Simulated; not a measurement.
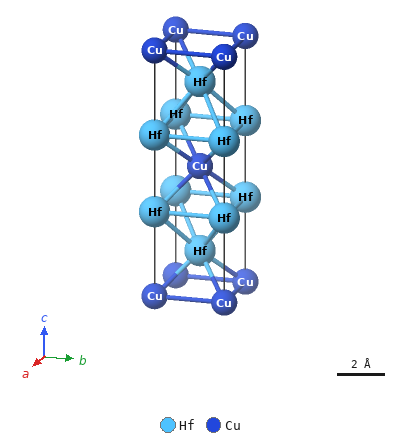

*The starting structure (ball-and-stick view of the cell 2 times as large as that of the calculation, set on its symmetry axes, seen at an oblique angle).*

Near neighbours in the crystal (not all of them lie inside the picture): Hf has 4 Cu at 2.81 Å and 8 Hf at 3.04 to 3.13 Å; Cu has 4 Cu at 3.13 Å and 8 Hf at 2.81 Å.

# Run report: Hf2Cu, geometry relaxation (part 1 of 2)

System: Hf2Cu (I4/mmm, 3 atoms in the cell).
Method: DFT PBEsol, scalar-relativistic, plane waves, PAW, no spin polarisation.

The structure derives from an entry of the Crystallography Open Database.

Input
```yaml
crystal:
  lattice:
    - [-1.5646521417, 1.5646521417, 5.5356506603]
    - [1.5646521417, -1.5646521417, 5.5356506603]
    - [1.5646521417, 1.5646521417, -5.5356506603]
  atoms:
    - { symbol: Hf, position: [0.3440605776, 0.3440605776, 0.0] }
    - { symbol: Hf, position: [0.6559394224, 0.6559394224, 0.0] }
    - { symbol: Cu, position: [0.0, 0.0, 0.0] }
basis:
  ecutwfc: 420
kpoints:
  mp_grid: { grid: [18, 18, 18] }
hamiltonian:
  xc: pbesol
scf:
  occupations: { method: gaussian, width: 0.1 }
output:
  forces: true
  stress: true
  eigenvalues: true
  write_density: true
  write_potential: true
  elf: true
  volumetric_format: npy
relax:
  adjacent_minimum: "off"
  f_tol: 0.005
  max_steps: 80
  cell: { stress_tol: 0.05 }
```

Run on 1 thread of Intel Xeon @ 2.50GHz (Skylake/Cascade Lake), 192 GiB of memory available, shared host.

Launched with:
```bash
dft run input.yaml --threads 1 --pin off --max-ram 2560MiB --backend cpu --events-out ev --progress --plain --runs-dir out
```

What the program printed
```
basis.fft_grid_basis auto: the FFT boxes are laid along the combinations [[1, -1, 0], [0, 1, 0], [1, 0, 1]] of the cell's own vectors, 4.426, 5.962 and 3.129 Å long. The dense box has 30×40×24 points. Along the cell's own vectors, as sized, it would have 40×40×40, 2.22 times as many. Of the 16 symmetry operations that the crystal satisfies within crystal.symmetry.tolerance (time reversal apart; of a slab, those that keep its plane) the dense box along the cell's own vectors carries 16, and the one as laid loses 14 of those. basis.fft_grid_basis: typed keeps the cell's own vectors: state it where this run's energies or levels are differenced outside the engine with another run's, or held beside a run that keeps those vectors. Those combinations have planes normal to reciprocal vector 3, as the cell's own vectors have. Each planar average written beside output.write_density, output.write_potential has a row for each plane of the box: 24. The volumetric files lie along those combinations, not along the cell's own vectors: a cube or XSF file states them, and fields.json those of NumPy files.
Engine: dft, x86_64-unknown-linux-gnu
Pseudopotentials: kind: paw
Pseudopotential: Hf, paw, valence charge 26, recommended cutoff 420 eV (normal), Hf.paw
Pseudopotential: Cu, paw, valence charge 19, recommended cutoff 420 eV (normal), Cu.paw
Functional definition: PBEsol
  exchange = pbesol_x
  correlation = pbesol_c
Crystal: 3 atoms, lattice volume = 54.208 Å³
Basis set: ecut = 420 eV, 1079 PW (Γ), FFT grids on a1−a2, a2, a1+a3, exchange–correlation on 60×80×48 points (8 copies of the dense FFT grid, shifted against one another)
Bands: 43, of which v1, the nominal top of the filled ones, is band 36 counted from 1 (35 counted from 0)
Symmetry: 16 space group operations
Space group: I4/mmm (ITA 139), of the structure as read, at distance tolerance 3.8e-5 Å
k-points: 480 of 5832
Non-local potential: Hf, projectors of the file, l = 0: 3, l = 1: 2, l = 2: 2, l = 3: 3
Non-local potential: Cu, projectors of the file, l = 0: 3, l = 1: 2, l = 2: 3, l = 3: 1
PAW form: soft (Blöchl's): semilocal exchange-correlation on the pseudo side does not see the compensation charge
PAW frozen core: Hf, regenerated for the run's functional, and the local potential with it (the file was generated under x = pbe(κ = 0.804, μ = 0.2195149727645171), c = pbe(β = 0.06672455060314922))
PAW frozen core: Cu, regenerated for the run's functional, and the local potential with it (the file was generated under x = pbe(κ = 0.804, μ = 0.2195149727645171), c = pbe(β = 0.06672455060314922))
PAW one-centre angular grid: Hf, 590 points (default); XC on 64 Gauss nodes
PAW one-centre angular grid: Cu, 590 points (default); XC on 64 Gauss nodes
Initial density: superposition of atomic densities (neutral atoms: chi_scale 0, normalization atom), corrected by the library's trained network
Initial wavefunctions: pseudopotential atomic-orbital guess
Functional: x = pbesol(κ = 0.804, μ = 0.12345679012345678), c = pbesol(β = 0.046)
SCF iter   1: F=—  HF=-37785.312214 eV  |F-HF|=—  |Δ(HF+E_count)|=         —  Δρ=1.48e-2  dr2=1.08e-1  ethr=1.77e-3  ⟨swp⟩=5.5  Hψ=64515  notcnv=0  defer=2
preconditioner: auto → Kerker (q_TF=auto, 2.854 Å⁻¹)  [metal: Δε(μ)=0.002 eV  Ē_g=15.807 eV  σ=0.100 eV  W_gap=0.01  n_scr=24 (ndim 8)  ℏωp=38.7 eV  f_vac=0.000  D(μ)=1.39/eV (n_scr^D=10)]
SCF iter   2: F=—  HF=-37785.301635 eV  |F-HF|=—  |Δ(HF+E_count)|=   1.06e-2  Δρ=3.06e-3  dr2=1.28e-2  ethr=1.51e-4  ⟨swp⟩=2.0  Hψ=29989  notcnv=0  defer=209
SCF iter   3: F=—  HF=-37785.300240 eV  |F-HF|=—  |Δ(HF+E_count)|=   1.39e-3  Δρ=2.43e-3  dr2=7.62e-3  ethr=1.80e-5  ⟨swp⟩=1.0  Hψ=19656  notcnv=0  defer=209
SCF iter   4: F=—  HF=-37785.299225 eV  |F-HF|=—  |Δ(HF+E_count)|=   1.01e-3  Δρ=3.84e-4  dr2=2.79e-4  ethr=1.07e-5  ⟨swp⟩=2.0  Hψ=23527  notcnv=0  defer=209
SCF iter   5: F=—  HF=-37785.299268 eV  |F-HF|=—  |Δ(HF+E_count)|=   4.24e-5  Δρ=3.19e-4  dr2=4.30e-5  ethr=3.94e-7  ⟨swp⟩=2.1  Hψ=35098  notcnv=0  defer=209
SCF iter   6: F=—  HF=-37785.299190 eV  |F-HF|=—  |Δ(HF+E_count)|=   7.73e-5  Δρ=9.97e-5  dr2=6.65e-6  ethr=6.06e-8  ⟨swp⟩=2.8  Hψ=37299  notcnv=0  defer=209
SCF iter   7: F=—  HF=-37785.299195 eV  |F-HF|=—  |Δ(HF+E_count)|=   5.13e-6  Δρ=3.69e-5  dr2=1.00e-6  ethr=9.37e-9  ⟨swp⟩=2.1  Hψ=36428  notcnv=0  defer=209
SCF iter   8: F=-37785.299196 eV  HF=-37785.299196 eV  |F-HF|=1.21e-8  |Δ(HF+E_count)|=   1.55e-7  Δρ=1.07e-5  dr2=5.46e-8  ethr=1.00e-12  ⟨swp⟩=5.0  Hψ=224745  notcnv=0
SCF 1 converged in 8 iterations: F = -37785.299196 eV  dr2 = 5.46e-8
  Residual-converged pass: ⟨swp⟩=1.1  Hψ=22873  notcnv=0  max |occ|·‖R‖ = 7.1e-9 eV (tolerance 1.0e-8 eV)  dr2=5.46e-8  dr2_onsite=6.16e-9  max |Δocc| = 4.0e-13
  greatest PAW one-centre occupation: 1.000 electrons in one spin orbital (limit 2), on the Cu atom at site 2 (counted from 0), in its partial waves of l = 0
relax step   1: F+E_penalty+E_count = -37785.29919560 eV  Δ(F+E_penalty+E_count) = +0.000e0 eV  max|allowed force component| = 1.868e-2 eV/Å  Δτ_max = 0.0000 Å  P = +0.066 GPa  Ω = 54.208 Å³  (8 SCF iters, dr2 threshold 1.00e-7 eV, accepted)
Crystal: 3 atoms, lattice volume = 54.370 Å³
Initial density: handed on by an earlier stage of this run
Initial wavefunctions: those handed on with the density
iter 1 solved again at ethr=4.91e-6 eV; its pass at ethr=3.10e-3 eV (dr2=3.49e-3 eV) is discarded
SCF iter   1: F=—  HF=-37785.299950 eV  |F-HF|=—  |Δ(HF+E_count)|=         —  Δρ=1.79e-3  dr2=3.39e-3  ethr=4.91e-6  ⟨swp⟩=2.0  Hψ=85517  notcnv=0
preconditioner: auto → Kerker (q_TF=auto, 2.852 Å⁻¹)  [metal: Δε(μ)=0.008 eV  Ē_g=15.829 eV  σ=0.100 eV  W_gap=0.05  n_scr=24 (ndim 8)  ℏωp=38.7 eV  f_vac=0.000  D(μ)=1.41/eV (n_scr^D=10)]
SCF iter   2: F=—  HF=-37785.299655 eV  |F-HF|=—  |Δ(HF+E_count)|=   2.95e-4  Δρ=6.92e-4  dr2=1.03e-3  ethr=4.77e-6  ⟨swp⟩=1.0  Hψ=20649  notcnv=0
SCF iter   3: F=—  HF=-37785.299501 eV  |F-HF|=—  |Δ(HF+E_count)|=   1.54e-4  Δρ=6.76e-4  dr2=4.33e-4  ethr=1.46e-6  ⟨swp⟩=2.0  Hψ=25780  notcnv=0
SCF iter   4: F=—  HF=-37785.299434 eV  |F-HF|=—  |Δ(HF+E_count)|=   6.69e-5  Δρ=1.28e-4  dr2=9.89e-6  ethr=6.10e-7  ⟨swp⟩=2.0  Hψ=24330  notcnv=0
SCF iter   5: F=—  HF=-37785.299446 eV  |F-HF|=—  |Δ(HF+E_count)|=   1.12e-5  Δρ=7.35e-5  dr2=2.27e-6  ethr=1.39e-8  ⟨swp⟩=2.0  Hψ=37255  notcnv=0
SCF iter   6: F=—  HF=-37785.299441 eV  |F-HF|=—  |Δ(HF+E_count)|=   4.05e-6  Δρ=2.37e-5  dr2=2.67e-7  ethr=4.23e-10  ⟨swp⟩=7.6  Hψ=158202  notcnv=0
SCF iter   7: F=-37785.299442 eV  HF=-37785.299442 eV  |F-HF|=4.26e-8  |Δ(HF+E_count)|=   3.87e-7  Δρ=1.05e-5  dr2=8.46e-8  ethr=3.76e-10  ⟨swp⟩=9.3  Hψ=152973  notcnv=0
the search or the solves at the SCF's close seem to have found levels that the self-consistency loop had missed (the run counts 2). By its estimate they hold under 1e-12 electrons; where the run keeps them, the occupations were computed again with them
SCF 2 converged in 7 iterations: F = -37785.299442 eV  dr2 = 8.46e-8
relax step   2: F+E_penalty+E_count = -37785.29944181 eV  Δ(F+E_penalty+E_count) = -2.462e-4 eV  max|allowed force component| = 5.664e-2 eV/Å  Δτ_max = 0.0051 Å  P = -0.399 GPa  Ω = 54.370 Å³  energy of the carried Pulay correction = -5.241e-5 eV  (7 SCF iters, dr2 threshold 3.00e-7 eV, accepted)
Crystal: 3 atoms, lattice volume = 54.192 Å³
iter 1 solved again at ethr=5.49e-6 eV; its pass at ethr=3.10e-3 eV (dr2=3.90e-3 eV) is discarded
SCF iter   1: F=—  HF=-37785.300416 eV  |F-HF|=—  |Δ(HF+E_count)|=         —  Δρ=2.01e-3  dr2=3.87e-3  ethr=5.49e-6  ⟨swp⟩=1.0  Hψ=64717  notcnv=0
preconditioner: auto → Kerker (q_TF=auto, 2.854 Å⁻¹)  [metal: Δε(μ)=0.002 eV  Ē_g=15.829 eV  σ=0.100 eV  W_gap=0.01  n_scr=24 (ndim 8)  ℏωp=38.7 eV  f_vac=0.000  D(μ)=1.40/eV (n_scr^D=10)]
SCF iter   2: F=—  HF=-37785.300089 eV  |F-HF|=—  |Δ(HF+E_count)|=   3.27e-4  Δρ=6.17e-4  dr2=1.04e-3  ethr=5.44e-6  ⟨swp⟩=1.0  Hψ=20652  notcnv=0
SCF iter   3: F=—  HF=-37785.299934 eV  |F-HF|=—  |Δ(HF+E_count)|=   1.55e-4  Δρ=4.87e-4  dr2=3.70e-4  ethr=1.46e-6  ⟨swp⟩=1.8  Hψ=21560  notcnv=0
SCF iter   4: F=—  HF=-37785.299885 eV  |F-HF|=—  |Δ(HF+E_count)|=   4.88e-5  Δρ=1.27e-4  dr2=1.06e-5  ethr=5.20e-7  ⟨swp⟩=2.0  Hψ=23245  notcnv=0
SCF iter   5: F=—  HF=-37785.299897 eV  |F-HF|=—  |Δ(HF+E_count)|=   1.22e-5  Δρ=6.53e-5  dr2=2.15e-6  ethr=1.50e-8  ⟨swp⟩=2.0  Hψ=32936  notcnv=0
SCF iter   6: F=-37785.299893 eV  HF=-37785.299893 eV  |F-HF|=3.90e-8  |Δ(HF+E_count)|=   4.45e-6  Δρ=2.13e-5  dr2=2.82e-7  ethr=4.23e-10  ⟨swp⟩=8.0  Hψ=160486  notcnv=0
SCF 3 converged in 6 iterations: F = -37785.299893 eV  dr2 = 2.82e-7
relax step   3: F+E_penalty+E_count = -37785.29989293 eV  Δ(F+E_penalty+E_count) = -4.511e-4 eV  max|allowed force component| = 1.529e-2 eV/Å  Δτ_max = 0.0041 Å  P = +0.077 GPa  Ω = 54.192 Å³  energy of the carried Pulay correction = +5.204e-6 eV  (6 SCF iters, dr2 threshold 3.00e-7 eV, accepted)
Crystal: 3 atoms, lattice volume = 54.219 Å³
iter 1 solved again at ethr=1.75e-7 eV; its pass at ethr=3.10e-3 eV (dr2=1.25e-4 eV) is discarded
SCF iter   1: F=—  HF=-37785.299924 eV  |F-HF|=—  |Δ(HF+E_count)|=         —  Δρ=3.49e-4  dr2=1.23e-4  ethr=1.75e-7  ⟨swp⟩=2.1  Hψ=82882  notcnv=0
preconditioner: auto → Kerker (q_TF=auto, 2.854 Å⁻¹)  [metal: Δε(μ)=0.003 eV  Ē_g=15.832 eV  σ=0.100 eV  W_gap=0.02  n_scr=24 (ndim 8)  ℏωp=38.7 eV  f_vac=0.000  D(μ)=1.40/eV (n_scr^D=10)]
SCF iter   2: F=—  HF=-37785.299918 eV  |F-HF|=—  |Δ(HF+E_count)|=   6.29e-6  Δρ=1.11e-4  dr2=3.11e-5  ethr=1.73e-7  ⟨swp⟩=1.2  Hψ=20721  notcnv=0
SCF iter   3: F=—  HF=-37785.299917 eV  |F-HF|=—  |Δ(HF+E_count)|=   1.07e-6  Δρ=1.02e-4  dr2=1.33e-5  ethr=4.39e-8  ⟨swp⟩=2.0  Hψ=24182  notcnv=0
SCF iter   4: F=—  HF=-37785.299915 eV  |F-HF|=—  |Δ(HF+E_count)|=   1.69e-6  Δρ=2.91e-5  dr2=3.98e-7  ethr=1.87e-8  ⟨swp⟩=2.0  Hψ=23611  notcnv=0
iter 5 did not close the SCF: its close was put off for the readings that it lacked (scf_convergence_deferred on its scf_iter line)
SCF iter   5: F=-37785.299915 eV  HF=-37785.299915 eV  |F-HF|=6.39e-9  |Δ(HF+E_count)|=   9.47e-8  Δρ=7.75e-6  dr2=1.40e-8  ethr=5.60e-10  ⟨swp⟩=2.0  Hψ=36615  notcnv=0
SCF iter   6: F=-37785.299915 eV  HF=-37785.299915 eV  |F-HF|=1.03e-8  |Δ(HF+E_count)|=   2.05e-8  Δρ=2.10e-6  dr2=4.02e-9  ethr=1.98e-11  ⟨swp⟩=6.2  Hψ=139831  notcnv=0
SCF 4 converged in 6 iterations: F = -37785.299915 eV  dr2 = 4.02e-9
relax step   4: F+E_penalty+E_count = -37785.29991526 eV  Δ(F+E_penalty+E_count) = -2.233e-5 eV  max|allowed force component| = 1.969e-4 eV/Å  Δτ_max = 0.0008 Å  P = +0.004 GPa  Ω = 54.219 Å³  energy of the carried Pulay correction = -3.592e-6 eV  (6 SCF iters, dr2 threshold 4.95e-8 eV, accepted)
Initial wavefunctions: pseudopotential atomic-orbital guess (no wavefunctions were taken with the density)
iter 1 solved again at ethr=3.26e-9 eV; its pass at ethr=3.10e-3 eV (dr2=2.32e-6 eV) is discarded
SCF iter   1: F=—  HF=-37785.299921 eV  |F-HF|=—  |Δ(HF+E_count)|=         —  Δρ=1.03e-4  dr2=1.24e-7  ethr=3.26e-9  ⟨swp⟩=5.0  Hψ=146789  notcnv=0
preconditioner: auto → Kerker (q_TF=auto, 2.854 Å⁻¹)  [metal: Δε(μ)=0.002 eV  Ē_g=15.831 eV  σ=0.100 eV  W_gap=0.01  n_scr=24 (ndim 8)  ℏωp=38.7 eV  f_vac=0.000  D(μ)=1.40/eV (n_scr^D=10)]
SCF iter   2: F=—  HF=-37785.299926 eV  |F-HF|=—  |Δ(HF+E_count)|=   5.01e-6  Δρ=5.24e-5  dr2=3.45e-8  ethr=1.75e-10  ⟨swp⟩=2.7  Hψ=35131  notcnv=0
SCF iter   3: F=—  HF=-37785.299926 eV  |F-HF|=—  |Δ(HF+E_count)|=   1.03e-7  Δρ=5.76e-6  dr2=2.00e-9  ethr=4.86e-11  ⟨swp⟩=2.1  Hψ=27738  notcnv=0
SCF iter   4: F=—  HF=-37785.299926 eV  |F-HF|=—  |Δ(HF+E_count)|=   4.55e-9  Δρ=6.20e-7  dr2=3.40e-10  ethr=2.81e-12  ⟨swp⟩=2.3  Hψ=36581  notcnv=0
SCF iter   5: F=—  HF=-37785.299926 eV  |F-HF|=—  |Δ(HF+E_count)|=  5.09e-11  Δρ=1.28e-7  dr2=3.40e-11  ethr=1.00e-12  ⟨swp⟩=2.0  Hψ=23763  notcnv=0
SCF iter   6: F=-37785.299926 eV  HF=-37785.299926 eV  |F-HF|=3.64e-11  |Δ(HF+E_count)|=    0.00e0  Δρ=2.32e-7  dr2=1.90e-11  ethr=1.00e-12  ⟨swp⟩=4.1  Hψ=158627  notcnv=0
SCF 5 converged in 6 iterations: F = -37785.299926 eV  dr2 = 1.90e-11
  Residual-converged pass: ⟨swp⟩=1.1  Hψ=22960  notcnv=0  max |occ|·‖R‖ = 7.1e-9 eV (tolerance 1.0e-8 eV)  dr2=1.90e-11  dr2_onsite=9.77e-12  max |Δocc| = 2.8e-13
relax step   5: F+E_penalty+E_count = -37785.29992552 eV  Δ(F+E_penalty+E_count) = -1.026e-5 eV  max|allowed force component| = 2.752e-4 eV/Å  Δτ_max = 0.0000 Å  P = +0.004 GPa  Ω = 54.219 Å³  stress off target by 4.56e-3 GPa  SCF on the basis re-selected at this cell (its energy is not comparable with the rows above)  (6 SCF iters)
```

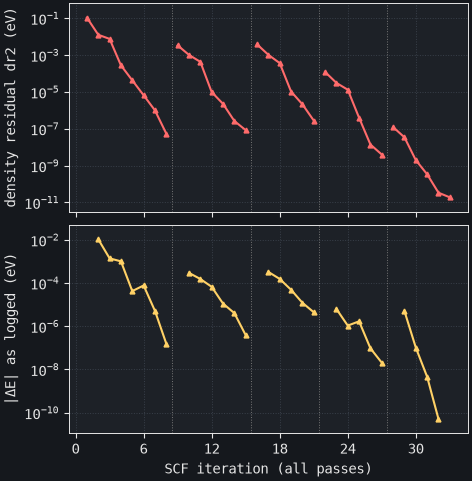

*Convergence of the self-consistent field: density residual dr2 and size of the energy change against the SCF iteration. The dotted lines part the SCF passes of the relaxation: geometry steps, rejected trials and re-solves on a re-selected basis.*

The 5 passes take 6 to 8 iterations each, 33 in all.

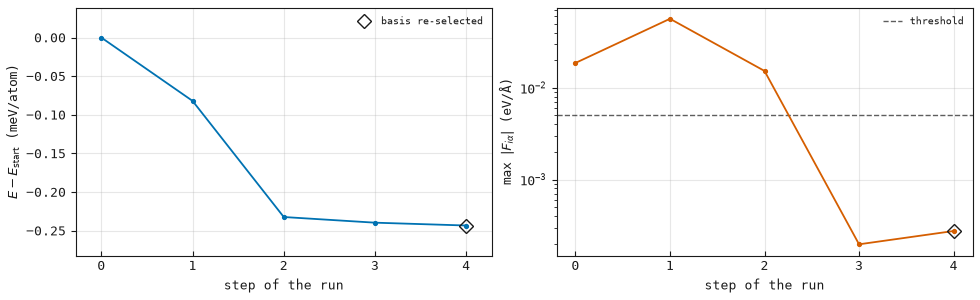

*Progress of the relaxation, step by step (the first geometry is step 0 here and step 1 in the log).*
